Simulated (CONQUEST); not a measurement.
# Single-point calculation at one volume of an equation of state of HfN

HfN (4 atoms in the cell), computed with Kohn-Sham DFT of a periodic cell, PBE, PseudoDojo NC PBE, no spin polarisation (CONQUEST 1.3).

The structure derives from an entry of the Crystallography Open Database. It belongs to a series of runs on one base structure; here: volume scaled by 1.0.

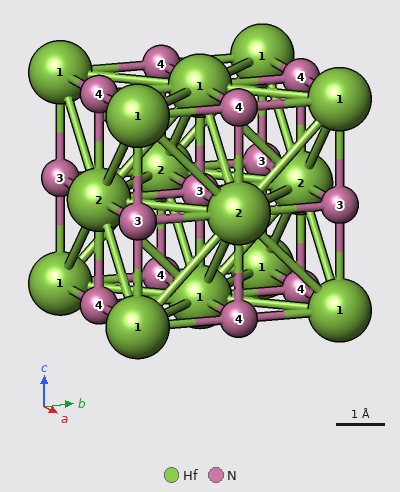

Fig. 1: The input geometry (ball-and-stick view of the cell 2 times as large as that of the calculation, set on its symmetry axes, seen slightly off an axis; atoms are numbered from 1 in the order of the input).

Input file:
```
IO.Title HfN
IO.Coordinates coords.dat
IO.FractionalAtomicCoords T
IO.Iprint 2
IO.Iprint_init 1
General.NumberOfSpecies 2
General.PseudopotentialType hamann
AtomMove.TypeOfRun static
AtomMove.FullStress T
Grid.PointsAlongX 36
Grid.PointsAlongY 36
Grid.PointsAlongZ 48
DM.SolutionMethod diagon
Diag.MPMesh T
Diag.GammaCentred T
Diag.MPMeshX 8
Diag.MPMeshY 8
Diag.MPMeshZ 6
Diag.kT 0.00183747
minE.SCTolerance 1e-6
SC.MaxIters 100
IO.AtomChargeOutput T
%block ChemicalSpeciesLabel
1 178.490 Hf
2 14.010 N
%endblock
```

Run on 1 thread of AMD EPYC (Zen 5), 32 GiB of memory available, shared host.

Command:
```bash
OMP_NUM_THREADS=1 Conquest
```

Output:
```
Simulation cell dimensions:     6.0291 a0 x     6.0291 a0 x     8.5264 a0

      Atomic coordinates (a0)
         Atom         X         Y         Z  Species
            1    0.0000    0.0000    0.0000        1
            2    3.0146    3.0146    4.2632        1
            3    0.0000    0.0000    4.2632        2
            4    3.0146    3.0146    0.0000        2

         Monkhorst-Pack mesh:   8 x   8 x   6 gamma-centred
        This calculation includes non-local pseudopotentials,
         with a maximum core radius of      8.28664387

    Job title: HfN
    Job to be run: static calculation

    Ground state search:
      Support functions represented with PAO basis
      1:1 PAO to SF mapping
      Non-spin-polarised electrons
      Solving for the K matrix using diagonalisation
      Using Fermi-Dirac smearing

    Integration grid size:     36 x   36 x   48

    Integration grid spacing:  0.167 a0 x 0.167 a0 x 0.178 a0

    Number of species:  2
    --------------------------------------------------------
    |   #  mass (au)  Charge (e)  SF Rad (a0)  NSF  Label  |
    --------------------------------------------------------
    |   1    178.490      12.000        8.526   16  Hf     |
    |   2     14.010       5.000        5.684    8  N      |
    --------------------------------------------------------
          SCF tolerance:                 0.00000100
          SCF iterations:               100

    The functional used will be GGA PBE96

           radial cut-off to be used is taken to be max PAO cut-off radius for this species:    8.286644

           greatest ang. mom. for making density from PAOs:  2

           radial cut-off to be used is taken to be max PAO cut-off radius for this species:    5.483972

           greatest ang. mom. for making density from PAOs:  1
    Minimum blocs/proc is      972. Maximum blocs/proc is      972
    set_atom_dens: In set_atomic_density, electrons :      34.000000000000
 matrix_size & matrix_size_padH =           48          48

    Screened ion int: energy:     -89.062322060281 Ha

    new_SC_potl: Starting.  Tolerance:  0.10000E-05

    PulayMixSC: Starting Pulay mixing, A_up =  0.500 A_dn =  0.500
    PulayMixSC: Spin non-polarised calculation.
          Harris-Foulkes Energy            :      -133.904033503474977 Ha
          GroundState Energy (E-(1/2)TS)   :      -133.904234005279307 Ha
          Free Energy (E-TS)               :      -133.904434507083636 Ha
          DFT Total Energy                 :      -133.506363349664014 Ha
          Total number of electrons        :        34.000000000000050
    PulayMixSC: Pulay iteration     1 residual:              0.80046E-02
          Harris-Foulkes Energy            :      -133.825411590377286 Ha
          GroundState Energy (E-(1/2)TS)   :      -133.825726584008862 Ha
          Free Energy (E-TS)               :      -133.826041577640439 Ha
          DFT Total Energy                 :      -133.652583774676884 Ha
          Total number of electrons        :        34.000005291820720
    PulayMixSC: Pulay iteration     2 residual:              0.62959E-02
          Harris-Foulkes Energy            :      -133.776254465628682 Ha
          GroundState Energy (E-(1/2)TS)   :      -133.776488469238046 Ha
          Free Energy (E-TS)               :      -133.776722472847382 Ha
          DFT Total Energy                 :      -133.775594183548719 Ha
          Total number of electrons        :        34.000007286992080
    PulayMixSC: Pulay iteration     3 residual:              0.98193E-03
          Harris-Foulkes Energy            :      -133.776204701540308 Ha
          GroundState Energy (E-(1/2)TS)   :      -133.776446299897714 Ha
          Free Energy (E-TS)               :      -133.776687898255119 Ha
          DFT Total Energy                 :      -133.774861704305863 Ha
          Total number of electrons        :        34.000013008399833
    PulayMixSC: Pulay iteration     4 residual:              0.43487E-03
          Harris-Foulkes Energy            :      -133.775735873575229 Ha
          GroundState Energy (E-(1/2)TS)   :      -133.775971950471501 Ha
          Free Energy (E-TS)               :      -133.776208027367744 Ha
          DFT Total Energy                 :      -133.775726422687910 Ha
          Total number of electrons        :        34.000011424968584
    PulayMixSC: Pulay iteration     5 residual:              0.38250E-04
          Harris-Foulkes Energy            :      -133.775731163256125 Ha
          GroundState Energy (E-(1/2)TS)   :      -133.775966876612159 Ha
          Free Energy (E-TS)               :      -133.776202589968221 Ha
          DFT Total Energy                 :      -133.775730549670413 Ha
          Total number of electrons        :        34.000010730211748
    PulayMixSC: Pulay iteration     6 residual:              0.94277E-05
          Harris-Foulkes Energy            :      -133.775731318020206 Ha
          GroundState Energy (E-(1/2)TS)   :      -133.775966934458864 Ha
          Free Energy (E-TS)               :      -133.776202550897494 Ha
          DFT Total Energy                 :      -133.775731313986171 Ha
          Total number of electrons        :        34.000010721594030
    PulayMixSC: Pulay iteration     7 residual:              0.96097E-06
    PulayMixSC: Reached SCF tolerance of  0.96097E-06 after      7 iterations
      | Number of electrons      =        34.000011
      |* band energy as 2Tr[K.H] =       -35.315827845217029 Ha
      |  screened ion-ion energy =       -89.062322060281275 Ha
      |  Ha correction           =         0.120434569917780 Ha
      |  XC correction           =        -9.517981236591627 Ha
      | GS Energy as E-(1/2)TS   =      -133.775966934458864 Ha
      | Free Energy as E-TS      =      -133.776202550897494 Ha
      |* Harris-Foulkes energy   =      -133.775731318020206 Ha
      |* DFT total energy        =      -133.775731313986171 Ha
      |  estimated accuracy      =        -0.000000004034035 Ha

    force: Forces on atoms (Ha/a0)
    force:  Atom   X              Y              Z
    force:     1   0.0000000000   0.0000000000   0.0000000000
    force:     2   0.0000000000   0.0000000000   0.0000000000
    force:     3   0.0000000000   0.0000000000  -0.0000000000
    force:     4  -0.0000000000   0.0000000000   0.0000000000

    force: Maximum force :        0.00000000(Ha/a0) on atom         2 in z direction
    force: Force Residual:        0.00000000 Ha/a0
    force: Total stress:         -5.14249454     0.00000000     0.00000000 GPa
                             0.00000000    -5.14249454     0.00000000
                             0.00000000     0.00000000    -6.39150802
    force: Average pressure:      5.55883237 GPa

    force: Finished force
    get_E_and_F: Change in energy during last step of electronic optimisation: -0.15476E-06

    BIBLIOGRAPHY: Please consider citing the following references in the conquest.bib file

    CONQUEST:         Bowler2002pt, Miyazaki2004, Nakata2020
    Basis:            Bowler2019
    DM:               Bowler:2006xr
    Pseudopotentials: Hamann2013, Bowler2019
    XC functional:    Perdew1996
```

File coords.dat:
```
    6.0291065663     0.0000000000     0.0000000000
    0.0000000000     6.0291065663     0.0000000000
    0.0000000000     0.0000000000     8.5264442743
4
  0.0000000000   0.0000000000   0.0000000000 1 T T T
  0.5000000000   0.5000000000   0.5000000000 1 T T T
  0.0000000000   0.0000000000   0.5000000000 2 T T T
  0.5000000000   0.5000000000   0.0000000000 2 T T T
```

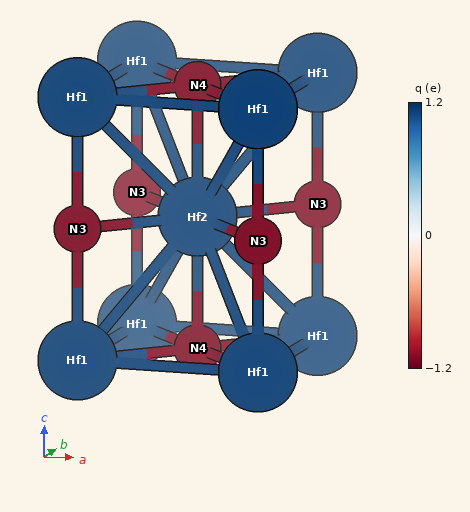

Fig. 2: Mulliken charges, as the colour of each atom (ball-and-stick view of the cell of the calculation, seen slightly off an axis; atoms are numbered from 1 in the order of the input). By element: Hf +1.12 and N −1.12 e.

Key numbers:

- outcome: converged
- space group (tolerance 0.01 Å): Fm-3m (225)
- electrons treated: 34
- free energy: −3640.2359 eV
- Fermi energy: −5.679 eV
- gap on the k-point mesh: none (metallic)
- pressure: 5.56 GPa
- largest force (length of the vector): under 0.001 eV/Å
- wall time: 52 s
- peak memory: 0.76 GiB

Points of doubt noted for this run: small atomic basis. Spin–orbit coupling is left out, which matters for Hf. The cell is under a pressure of 5.6 GPa at this level, so it is not at its equilibrium volume.
